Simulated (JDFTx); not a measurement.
**Band-structure run of CdF$_{2}$**

- system: CdF$_{2}$ (3 atoms in the cell)
- method: Kohn-Sham DFT of a periodic cell, PBE, spin-orbit coupling, PseudoDojo-FR-PBE-0.4-standard, no spin polarisation (JDFTx 1.7.0 (patched build))

The structure derives from an entry of the Crystallography Open Database.

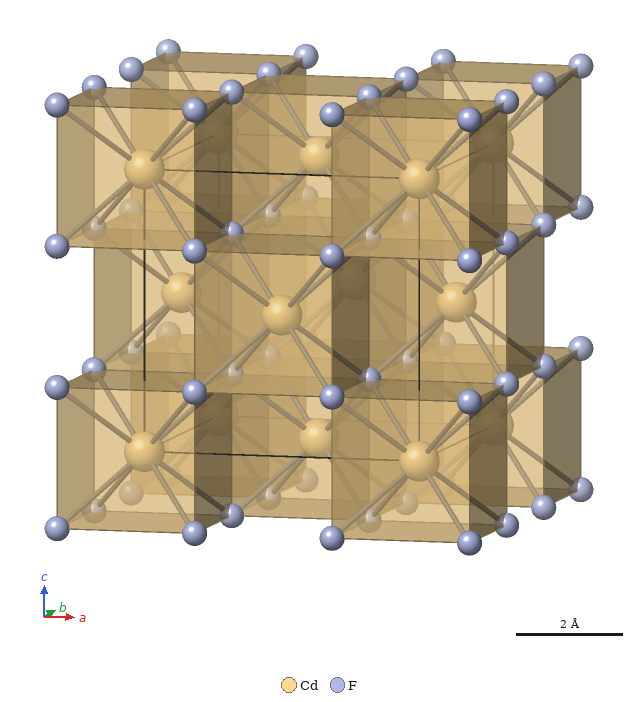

The input geometry (polyhedral view of the cell 4 times as large as that of the calculation, set on its symmetry axes, seen slightly off an axis; polyhedra are completed across the faces of the cell). An atom can appear more than once, as a periodic image.

## Input
```
lattice \
    0.0000000000     5.0909221797     5.0909221797 \
    5.0909221797     0.0000000000     5.0909221797 \
    5.0909221797     5.0909221797     0.0000000000
coords-type Lattice
ion Cd     0.0000000000     0.0000000000     0.0000000000 1
ion F      0.7500000000     0.7500000000     0.7500000000 1
ion F      0.2500000000     0.2500000000     0.2500000000 1

ion-species pseudo/Cd.upf
ion-species pseudo/F.upf
elec-cutoff 52 416
elec-ex-corr gga-PBE
elec-smearing Fermi 0.0018374661
elec-n-bands 49
spintype spin-orbit
electronic-minimize nIterations 30 energyDiffThreshold 1e-06
davidson-band-ratio 1.3
forces-output-coords Cartesian
include path.kpoints
symmetries none
fix-electron-density run.$VAR

dump-name bands.$VAR
dump End Ecomponents EigStats BandEigs Kpoints Forces
```

## File path.kpoints
```
kpoint +0.0000000000 +0.0000000000 +0.0000000000 0.020000000000
kpoint +0.0714285714 +0.0000000000 +0.0714285714 0.020000000000
kpoint +0.1428571429 +0.0000000000 +0.1428571429 0.020000000000
kpoint +0.2142857143 +0.0000000000 +0.2142857143 0.020000000000
kpoint +0.2857142857 +0.0000000000 +0.2857142857 0.020000000000
kpoint +0.3571428571 +0.0000000000 +0.3571428571 0.020000000000
kpoint +0.4285714286 +0.0000000000 +0.4285714286 0.020000000000
kpoint +0.5000000000 +0.0000000000 +0.5000000000 0.020000000000
kpoint +0.5000000000 +0.0833333333 +0.5833333333 0.020000000000
kpoint +0.5000000000 +0.1666666667 +0.6666666667 0.020000000000
kpoint +0.5000000000 +0.2500000000 +0.7500000000 0.020000000000
kpoint +0.4375000000 +0.3125000000 +0.7500000000 0.020000000000
kpoint +0.3750000000 +0.3750000000 +0.7500000000 0.020000000000
kpoint +0.3281250000 +0.3281250000 +0.6562500000 0.020000000000
kpoint +0.2812500000 +0.2812500000 +0.5625000000 0.020000000000
kpoint +0.2343750000 +0.2343750000 +0.4687500000 0.020000000000
kpoint +0.1875000000 +0.1875000000 +0.3750000000 0.020000000000
kpoint +0.1406250000 +0.1406250000 +0.2812500000 0.020000000000
kpoint +0.0937500000 +0.0937500000 +0.1875000000 0.020000000000
kpoint +0.0468750000 +0.0468750000 +0.0937500000 0.020000000000
kpoint +0.0000000000 +0.0000000000 +0.0000000000 0.020000000000
kpoint +0.0833333333 +0.0833333333 +0.0833333333 0.020000000000
kpoint +0.1666666667 +0.1666666667 +0.1666666667 0.020000000000
kpoint +0.2500000000 +0.2500000000 +0.2500000000 0.020000000000
kpoint +0.3333333333 +0.3333333333 +0.3333333333 0.020000000000
kpoint +0.4166666667 +0.4166666667 +0.4166666667 0.020000000000
kpoint +0.5000000000 +0.5000000000 +0.5000000000 0.020000000000
kpoint +0.5250000000 +0.4500000000 +0.5250000000 0.020000000000
kpoint +0.5500000000 +0.4000000000 +0.5500000000 0.020000000000
kpoint +0.5750000000 +0.3500000000 +0.5750000000 0.020000000000
kpoint +0.6000000000 +0.3000000000 +0.6000000000 0.020000000000
kpoint +0.6250000000 +0.2500000000 +0.6250000000 0.020000000000
kpoint +0.5625000000 +0.2500000000 +0.6875000000 0.020000000000
kpoint +0.5000000000 +0.2500000000 +0.7500000000 0.020000000000
kpoint +0.5000000000 +0.2916666667 +0.7083333333 0.020000000000
kpoint +0.5000000000 +0.3333333333 +0.6666666667 0.020000000000
kpoint +0.5000000000 +0.3750000000 +0.6250000000 0.020000000000
kpoint +0.5000000000 +0.4166666667 +0.5833333333 0.020000000000
kpoint +0.5000000000 +0.4583333333 +0.5416666667 0.020000000000
kpoint +0.5000000000 +0.5000000000 +0.5000000000 0.020000000000
kpoint +0.4791666667 +0.4791666667 +0.5416666667 0.020000000000
kpoint +0.4583333333 +0.4583333333 +0.5833333333 0.020000000000
kpoint +0.4375000000 +0.4375000000 +0.6250000000 0.020000000000
kpoint +0.4166666667 +0.4166666667 +0.6666666667 0.020000000000
kpoint +0.3958333333 +0.3958333333 +0.7083333333 0.020000000000
kpoint +0.3750000000 +0.3750000000 +0.7500000000 0.020000000000
kpoint +0.6250000000 +0.2500000000 +0.6250000000 0.020000000000
kpoint +0.5833333333 +0.1666666667 +0.5833333333 0.020000000000
kpoint +0.5416666667 +0.0833333333 +0.5416666667 0.020000000000
kpoint +0.5000000000 +0.0000000000 +0.5000000000 0.020000000000
```

Command:
```bash
jdftx -c 2 -i bands.in -o bands.out
```

## Output
```
*************** JDFTx 1.7.0 (patched build) ***************

Input parsed successfully to the following command list (including defaults):
[... the input with its defaults ...]

---------- Initializing the Grid ----------
R =
[            0      5.09092      5.09092  ]
[      5.09092            0      5.09092  ]
[      5.09092      5.09092            0  ]
unit cell volume = 263.888
G =
[  -0.617097   0.617097   0.617097  ]
[   0.617097  -0.617097   0.617097  ]
[   0.617097   0.617097  -0.617097  ]
Minimum fftbox size, Smin = [  68  68  68  ]
Chosen fftbox size, S = [  70  70  70  ]

---------- Initializing tighter grid for wavefunction operations ----------
R =
[            0      5.09092      5.09092  ]
[      5.09092            0      5.09092  ]
[      5.09092      5.09092            0  ]
unit cell volume = 263.888
G =
[  -0.617097   0.617097   0.617097  ]
[   0.617097  -0.617097   0.617097  ]
[   0.617097   0.617097  -0.617097  ]
Minimum fftbox size, Smin = [  48  48  48  ]
Chosen fftbox size, S = [  48  48  48  ]

---------- Exchange Correlation functional ----------
Initalized PBE GGA exchange.
Initalized PBE GGA correlation.

---------- Setting up pseudopotentials ----------
Width of ionic core gaussian charges (only for fluid interactions / plotting) set to 0

Reading pseudopotential file 'pseudo/Cd.upf':
  'Cd' pseudopotential, 'PBE' functional
  Generated using ONCVPSP code by D. R. Hamann
  20 valence electrons, 6 orbitals, 10 projectors, 1001 radial grid points, with lMax = 2
    4S    l: 0   occupation:  2.0   eigenvalue: -3.889933
    4P    l: 1   occupation:  4.0   eigenvalue: -2.393455
    4P    l: 1   occupation:  2.0   eigenvalue: -2.607452
    4D    l: 2   occupation:  6.0   eigenvalue: -0.420998
    4D    l: 2   occupation:  4.0   eigenvalue: -0.446591
    5S    l: 0   occupation:  2.0   eigenvalue: -0.207998
  Core radius for overlap checks: 1.32 bohrs.

Reading pseudopotential file 'pseudo/F.upf':
  'F' pseudopotential, 'PBE' functional
  Generated using ONCVPSP code by D. R. Hamann
  7 valence electrons, 3 orbitals, 8 projectors, 832 radial grid points, with lMax = 2
    2S    l: 0   occupation:  2.0   eigenvalue: -1.098752
    2P    l: 1   occupation:  3.3   eigenvalue: -0.407531
    2P    l: 1   occupation:  1.7   eigenvalue: -0.409870
  Core radius for overlap checks: 1.56 bohrs.

Initialized 2 species with 3 total atoms.

Folded 50 k-points by 1x1x1 to 50 k-points.

---------- Setting up k-points, bands, fillings ----------
No reducable k-points.
Computing the number of bands and number of electrons
Calculating initial fillings.
nElectrons:  34.000000   nBands: 49   nStates: 50

----- Setting up reduced wavefunction bases (one per k-point) -----
average nbasis = 4727.840 , ideal nbasis = 4726.268

---------- Setting up ewald sum ----------
Optimum gaussian width for ewald sums = 2.161118 bohr.
Real space sum over 1331 unit cells with max indices [  5  5  5  ]
Reciprocal space sum over 3375 terms with max indices [  7  7  7  ]

---------- Allocating electronic variables ----------
Reading n from file 'run.n' ... done
Initializing wave functions:  linear combination of atomic orbitals
Note: number of bands (49) exceeds available atomic orbitals (36)

----------- Band structure minimization -------------
Minimization will be done independently for each quantum number.

---- Minimization of quantum number:     0  [ +0.0000000 +0.0000000 +0.0000000 ]  0.020000000 ----
BandDavidson: Iter:   0  Eband: -0.063055515123290
BandDavidson: Iter:   1  Eband: -0.102878081878179  dEband: -3.982257e-02
BandDavidson: Iter:   2  Eband: -0.111690487197273  dEband: -8.812405e-03
BandDavidson: Iter:   3  Eband: -0.112812125020830  dEband: -1.121638e-03
[... 656 lines of inner loops ...]
BandDavidson: Iter:   9  Eband: -0.117155741802909  dEband: -1.541627e-06
BandDavidson: Iter:  10  Eband: -0.117156517446238  dEband: -7.756433e-07
BandDavidson: Converged (dEband<1.000000e-06)
	FillingsUpdate:  mu: +0.300000000  nElectrons: 34.000000

Dumping 'bands.eigStats' ...
	eMin: -3.374714 at state 20 ( [ +0.000000 +0.000000 +0.000000 ] spin 0 )
	HOMO: +0.240410 at state 10 ( [ +0.500000 +0.250000 -0.250000 ] spin 0 )
	mu  : +0.300000
	LUMO: +0.355059 at state 20 ( [ +0.000000 +0.000000 +0.000000 ] spin 0 )
	eMax: +1.100983 at state 0 ( [ +0.000000 +0.000000 +0.000000 ] spin 0 )
	HOMO-LUMO gap: +0.114648
	Optical gap  : +0.129877 at state 0 ( [ +0.000000 +0.000000 +0.000000 ] spin 0 )
Done!
```

## Summary

```tsv
quantity	value
outcome	converged
space group (tolerance 0.01 Å)	Fm-3m (225)
electrons treated	34
gap on the band path	3.12 eV
hardware	2 threads of Intel Xeon (Granite Rapids), 64 GiB of memory available, shared host
wall time	65 s (CPU time 1.9 min)
peak memory	0.52 GiB
```

## Notes

Points of doubt noted for this run: coarse mesh. The k-point mesh is coarse for a cell of this size, so the results may not be converged.
